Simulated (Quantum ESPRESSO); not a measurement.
# How the atoms sit in SrCrO₃

SrCrO₃, cubic, space group Pm3̄m (No. 221), a = 3.769 Å. Cell and atoms were relaxed with PBEsol with D3(BJ) dispersion in Quantum ESPRESSO.

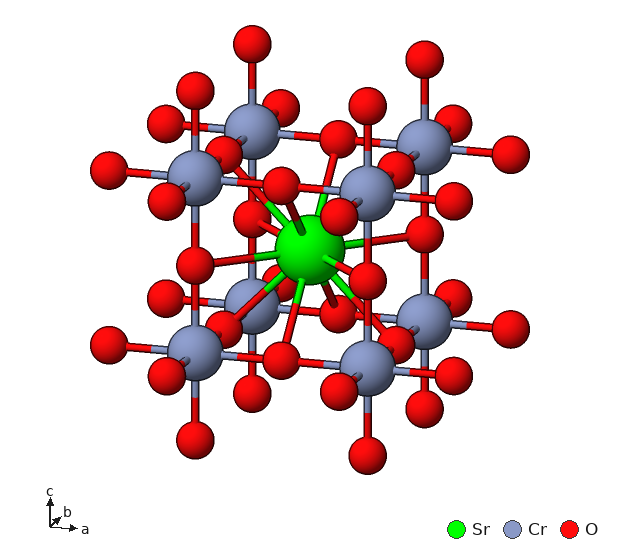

Atoms beyond the cell are drawn where they complete the neighbours of those inside.

**How many O atoms surround each Sr, and how are they arranged?** Twelve O, at the corners of a regular cuboctahedron, 2.67 Å away.

**How many O atoms surround each Cr, and how are they arranged?** Six O, at the corners of a regular octahedron, 1.88 Å away.

The run (Quantum ESPRESSO's pw.x, cell relaxation, PBEsol+D3(BJ), spin-polarised, SrCrO3, 5 atoms, k-mesh 6×6×6, cutoff 612.3 eV) took 76 s on 4 MPI ranks of Arm Neoverse V1, shared host.

[This study's Quantum ESPRESSO runs used version 7.5.]
